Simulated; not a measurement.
**C$_{2}$H$_{2}$ClSi (charge +1): geometry relaxation**

- system: C$_{2}$H$_{2}$ClSi, charge +1
- method: RKS PBE0-D4/def2-TZVP

Figures and captions count atoms from 1; the log counts them from 0 in places.

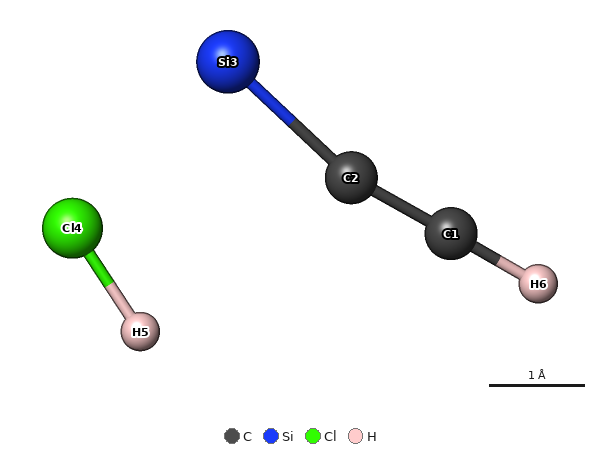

**Figure 1.** The starting structure (ball-and-stick view, seen at a tilt; atoms are numbered from 1 in the order of the input). Bond lengths as drawn: Cl–H 1.31 Å, C–C 1.24 Å, C–H 1.09 Å and C–Si 1.81 Å.

### Input file
```yaml
crystal:
  periodic: [false, false, false]
  atoms:
    - {symbol: C, position_ang: [0.064320, 0.727588, -0.551223]}
    - {symbol: C, position_ang: [0.060609, -0.359526, 0.045704]}
    - {symbol: Si, position_ang: [-0.117697, -1.699957, 1.254168]}
    - {symbol: Cl, position_ang: [0.813146, -3.415323, -0.358229]}
    - {symbol: H, position_ang: [1.058109, -2.681853, -1.419114]}
    - {symbol: H, position_ang: [0.072545, 1.677250, -1.086258]}
basis:
  gaussian: {orbitals: def2-TZVP}
total_charge: 1
hamiltonian: {xc: pbe0, dispersion: d4}
relax: {f_tol: 0.005, max_steps: 200}
```

Hardware: 2 threads of Intel Xeon, 15 GiB of memory available, shared host.

Run as:
```bash
dft run in.yaml --threads 2 --pin off --events-out ev --progress --plain --max-ram 4352MiB
```

### Log
```
Functional definition: PBE0
  name "PBE0"
  cite "Adamo & Barone, J. Chem. Phys. 110, 6158 (1999) doi:10.1063/1.478522"
  cite "Perdew, Burke & Ernzerhof, Phys. Rev. Lett. 77, 3865 (1996) doi:10.1103/PhysRevLett.77.3865"
  parent pbe
  parameter a = 0.25
  parameter kappa = 0.804
  parameter beta = 0.06672455060314922
  exchange = (1 - a)*pbe_x(kappa = kappa, mu = beta*pi^2/3) + a*exact_x
  correlation = pbe_c(beta = beta)
984 factors; their error is unknown
mean field evaluation 1: about -22477.2306 eV, gradient 6.2e1 eV
mean field evaluation 2: about -22409.1142 eV, gradient 1.4e2 eV
mean field evaluation 4: about -22485.4838 eV, gradient 2.7e1 eV
mean field evaluation 8: about -22487.2961 eV, gradient 6.8e-2 eV
mean field evaluation 16: about -22487.3689 eV, gradient 8.7e-5 eV
mean field -22487.36888518 eV, -826.3955640444 hartree, gradient 5.9e-5 eV, S^2 0.000000; 0 other end points of the search recorded, 0 dependent functions left out
the calculation of the forces begins
reference -22487.36891248 eV, -826.3955650476 hartree; 22, 22 occupied and 126, 126 virtual orbitals, 984 factors
relax step   1: F+E_penalty+E_count = -22487.47989472 eV  Δ(F+E_penalty+E_count) = +0.000e0 eV  max|allowed force component| = 1.545e0 eV/Å  Δτ_max = 0.0000 Å  (29 SCF iters, accepted)
these checks for a lower state are left out or cut short: starts, cluster_reference, orbital_swaps, neighbouring_geometries, increment
984 factors; their error is unknown
mean field -22487.41609117 eV, -826.3972988326 hartree, gradient 1.4e-5 eV, S^2 0.000000; 0 other end points of the search recorded, 0 dependent functions left out
the calculation of the forces begins
reference -22487.41611832 eV, -826.3972998302 hartree; 22, 22 occupied and 126, 126 virtual orbitals, 984 factors
relax step   2: F+E_penalty+E_count = -22487.52850351 eV  Δ(F+E_penalty+E_count) = -4.861e-2 eV  max|allowed force component| = 4.026e-1 eV/Å  Δτ_max = 0.1302 Å  (33 SCF iters, accepted)
these checks for a lower state are left out or cut short: starts, cluster_reference, orbital_swaps, neighbouring_geometries, increment
984 factors; their error is unknown
mean field evaluation 32: about -22487.4023 eV, gradient 2.5e-5 eV
mean field -22487.40228395 eV, -826.3967914264 hartree, gradient 2.5e-5 eV, S^2 0.000000; 0 other end points of the search recorded, 0 dependent functions left out
the calculation of the forces begins
reference -22487.40231094 eV, -826.3967924184 hartree; 22, 22 occupied and 126, 126 virtual orbitals, 984 factors
relax step   3: F+E_penalty+E_count = -22487.51527247 eV  Δ(F+E_penalty+E_count) = +1.323e-2 eV  max|allowed force component| = 5.919e-1 eV/Å  Δτ_max = 0.1230 Å  (30 SCF iters, rejected (line search))
these checks for a lower state are left out or cut short: starts, cluster_reference, orbital_swaps, neighbouring_geometries, increment
984 factors; their error is unknown
mean field -22487.42109501 eV, -826.3974827203 hartree, gradient 1.3e-5 eV, S^2 0.000000; 0 other end points of the search recorded, 0 dependent functions left out
the calculation of the forces begins
reference -22487.42112199 eV, -826.3974837118 hartree; 22, 22 occupied and 126, 126 virtual orbitals, 984 factors
relax step   4: F+E_penalty+E_count = -22487.53372740 eV  Δ(F+E_penalty+E_count) = -5.224e-3 eV  max|allowed force component| = 3.527e-1 eV/Å  Δτ_max = 0.0600 Å  (31 SCF iters, accepted)
these checks for a lower state are left out or cut short: starts, cluster_reference, orbital_swaps, neighbouring_geometries, increment
984 factors; their error is unknown
mean field -22487.42453255 eV, -826.3976090473 hartree, gradient 1.2e-5 eV, S^2 0.000000; 0 other end points of the search recorded, 0 dependent functions left out
the calculation of the forces begins
reference -22487.42455951 eV, -826.3976100383 hartree; 22, 22 occupied and 126, 126 virtual orbitals, 984 factors
relax step   5: F+E_penalty+E_count = -22487.53713856 eV  Δ(F+E_penalty+E_count) = -3.411e-3 eV  max|allowed force component| = 6.348e-2 eV/Å  Δτ_max = 0.0092 Å  (33 SCF iters, accepted)
these checks for a lower state are left out or cut short: starts, cluster_reference, orbital_swaps, neighbouring_geometries, increment
984 factors; their error is unknown
mean field -22487.42474116 eV, -826.3976167135 hartree, gradient 1.2e-5 eV, S^2 0.000000; 0 other end points of the search recorded, 0 dependent functions left out
the calculation of the forces begins
reference -22487.42476812 eV, -826.3976177045 hartree; 22, 22 occupied and 126, 126 virtual orbitals, 984 factors
relax step   6: F+E_penalty+E_count = -22487.53737117 eV  Δ(F+E_penalty+E_count) = -2.326e-4 eV  max|allowed force component| = 8.474e-3 eV/Å  Δτ_max = 0.0070 Å  (33 SCF iters, accepted)
these checks for a lower state are left out or cut short: starts, cluster_reference, orbital_swaps, neighbouring_geometries, increment
984 factors; their error is unknown
mean field -22487.42473180 eV, -826.3976163698 hartree, gradient 1.2e-5 eV, S^2 0.000000; 0 other end points of the search recorded, 0 dependent functions left out
the calculation of the forces begins
reference -22487.42475877 eV, -826.3976173608 hartree; 22, 22 occupied and 126, 126 virtual orbitals, 984 factors
relax step   7: F+E_penalty+E_count = -22487.53737867 eV  Δ(F+E_penalty+E_count) = -7.502e-6 eV  max|allowed force component| = 4.193e-3 eV/Å  Δτ_max = 0.0019 Å  (35 SCF iters, accepted)
984 factors; their error is unknown
mean field evaluation 64: about -22487.4247 eV, gradient 1.1e-4 eV
```

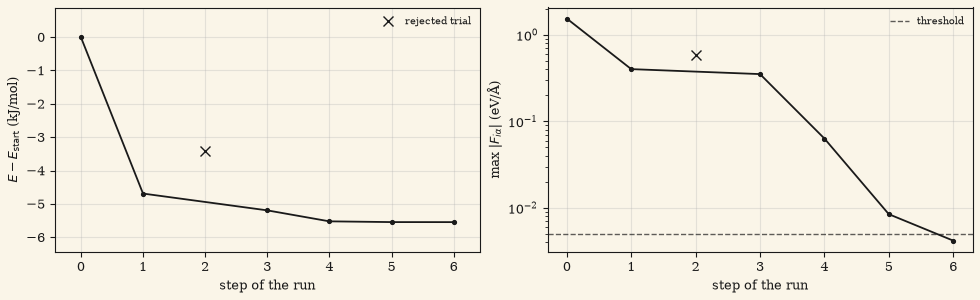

**Figure 2.** Progress of the relaxation, step by step (the first geometry is step 0 here and step 1 in the log).

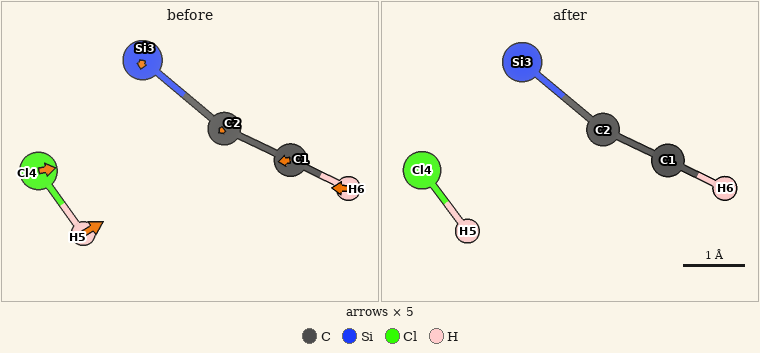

**Figure 3.** Before (left) and after (right) the relaxation, at one scale (ball-and-stick view, seen at a tilt). The orange arrows give the displacements, magnified 5 times. H5 moves most after the best rigid fit: 0.081 Å. Largest moves by element: H 0.081 Å, Cl 0.061 Å, C 0.044 Å, Si 0.034 Å. Among the contacts that change: C1–C2 1.240 → 1.215 Å, C2–Si3 1.814 → 1.791 Å, Cl4–H5 1.313 → 1.294 Å, C1–H6 1.090 → 1.073 Å. The energy falls by 5.55 kJ/mol in 6 geometry steps. The largest force component goes from 1.5 to 0.0042 eV/Å. The line search rejected the trial step at point 2 (counted from 0) and went back. (Atoms are counted from 1 in the order of the input.)

```
mean field -22487.42473180 eV, -826.3976163698 hartree, gradient 1.2e-5 eV, S^2 0.000000; 1 other end points of the search recorded, 0 dependent functions left out
the calculation of the forces begins
reference -22487.42475877 eV, -826.3976173608 hartree; 22, 22 occupied and 126, 126 virtual orbitals, 984 factors
Total energy: -22487.53740563 eV, -826.4017570566 hartree
Atom 0 at     0.073528     0.684542    -0.553067 Å, force     0.000305     0.004193    -0.003157 eV/Å
Atom 1 at     0.069253    -0.380064     0.032618 Å, force     0.000067    -0.002734     0.001406 eV/Å
Atom 2 at    -0.105055    -1.706765     1.223186 Å, force     0.001044    -0.002143    -0.001727 eV/Å
Atom 3 at     0.799737    -3.355891    -0.352523 Å, force    -0.000702     0.001431     0.001130 eV/Å
Atom 4 at     1.031922    -2.612805    -1.386019 Å, force    -0.000487     0.000244     0.001196 eV/Å
Atom 5 at     0.081647     1.619161    -1.079147 Å, force    -0.000228    -0.000991     0.001151 eV/Å
Dipole moment:    -0.011095     0.350638    -0.158861 e Å
```

### Trajectory as extended XYZ (Å, eV, eV/Å), 7 frames, from step=1 to step=7
```
6
Properties=species:S:1:pos:R:3:forces:R:3 step=1 energy=-22487.47990
C     0.0643    0.7276   -0.5512   -0.0067  -1.4580   0.8054
C     0.0606   -0.3595    0.0457   -0.0401   1.5448  -0.7249
Si   -0.1177   -1.7000    1.2542    0.1385   0.2885  -0.5331
Cl    0.8131   -3.4153   -0.3582    0.0256   0.4610  -0.3169
H     1.0581   -2.6819   -1.4191   -0.1142  -0.2963   0.4698
H     0.0725    1.6772   -1.0863   -0.0030  -0.5399   0.2997
6
Properties=species:S:1:pos:R:3:forces:R:3 step=2 energy=-22487.52850
C     0.0754    0.6850   -0.5583    0.0035   0.0671  -0.0458
C     0.0723   -0.3819    0.0256   -0.0088  -0.0916   0.0735
Si   -0.1049   -1.7113    1.2253    0.0390   0.0543  -0.1357
Cl    0.8105   -3.3930   -0.3623    0.0015   0.4026  -0.2209
H     1.0147   -2.5746   -1.3594   -0.0331  -0.2871   0.2447
H     0.0831    1.6240   -1.0858   -0.0021  -0.1454   0.0842
6
Properties=species:S:1:pos:R:3:forces:R:3 step=3 energy=-22487.51527 accepted=F
C     0.0732    0.6726   -0.5457    0.0061   0.5054  -0.2893
C     0.0646   -0.3811    0.0462   -0.0643  -0.4691   0.4281
Si   -0.1215   -1.6875    1.2575    0.0837  -0.0044  -0.2256
Cl    0.7880   -3.3108   -0.3449    0.1439   0.1254  -0.4596
H     1.0614   -2.6452   -1.4487   -0.1730  -0.2233   0.5919
H     0.0854    1.6002   -1.0793    0.0036   0.0661  -0.0455
6
Properties=species:S:1:pos:R:3:forces:R:3 step=4 energy=-22487.53373
C     0.0734    0.6836   -0.5522    0.0029   0.1038  -0.0640
C     0.0695   -0.3807    0.0323   -0.0165  -0.1161   0.1077
Si   -0.1077   -1.7051    1.2296    0.0222   0.0413  -0.0827
Cl    0.7971   -3.3542   -0.3465    0.0754   0.2302  -0.3292
H     1.0370   -2.6138   -1.3991   -0.0835  -0.2326   0.3527
H     0.0817    1.6185   -1.0791   -0.0004  -0.0265   0.0155
6
Properties=species:S:1:pos:R:3:forces:R:3 step=5 energy=-22487.53714
C     0.0729    0.6850   -0.5517    0.0013   0.0261  -0.0177
C     0.0665   -0.3768    0.0385   -0.0030  -0.0398   0.0298
Si   -0.1067   -1.7066    1.2275    0.0097   0.0166  -0.0355
Cl    0.7999   -3.3523   -0.3551   -0.0140  -0.0469   0.0635
H     1.0350   -2.6182   -1.3915    0.0075   0.0491  -0.0469
H     0.0833    1.6170   -1.0827   -0.0015  -0.0050   0.0068
6
Properties=species:S:1:pos:R:3:forces:R:3 step=6 energy=-22487.53737
C     0.0734    0.6848   -0.5528    0.0006   0.0045  -0.0040
C     0.0685   -0.3791    0.0340    0.0009  -0.0085   0.0023
Si   -0.1051   -1.7071    1.2236    0.0009   0.0016  -0.0032
Cl    0.7998   -3.3557   -0.3529   -0.0008   0.0020   0.0010
H     1.0324   -2.6135   -1.3869   -0.0008   0.0011   0.0017
H     0.0821    1.6188   -1.0801   -0.0007  -0.0007   0.0022
6
Properties=species:S:1:pos:R:3:forces:R:3 step=7 energy=-22487.53738
C     0.0735    0.6845   -0.5531    0.0003   0.0042  -0.0032
C     0.0693   -0.3801    0.0326    0.0001  -0.0027   0.0014
Si   -0.1051   -1.7068    1.2232    0.0010  -0.0021  -0.0017
Cl    0.7997   -3.3559   -0.3525   -0.0007   0.0014   0.0011
H     1.0319   -2.6128   -1.3860   -0.0005   0.0002   0.0012
H     0.0816    1.6192   -1.0791   -0.0002  -0.0010   0.0012
```

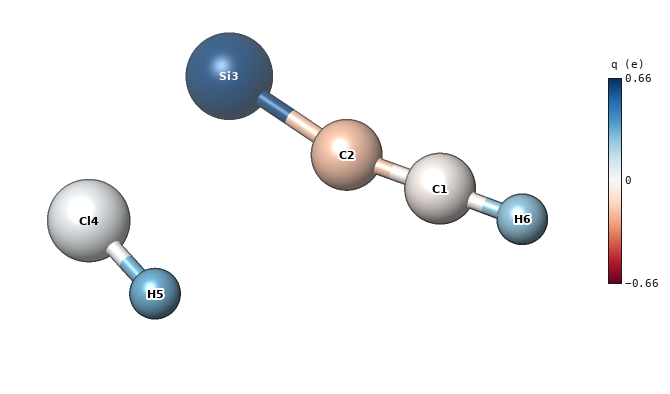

**Figure 4.** Mulliken charges, as the colour of each atom (ball-and-stick view, seen at a tilt; atoms are numbered from 1 in the order of the input). By element: C −0.19 to −0.03, Si +0.63, Cl +0.03 and H +0.25 to +0.32 e.

### Results in brief

| quantity | value |
| --- | --- |
| outcome | converged |
| total energy | −22487.5374 eV |
| mean-field energy | −22487.4248 eV |
| dispersion energy | −0.1126 eV |
| SCF solution under orbital rotations | stable |
| largest force (length of the vector) at the end | 0.005 eV/Å |
| wall time | 17 s (CPU time 31 s) |
| peak memory | 0.32 GiB |
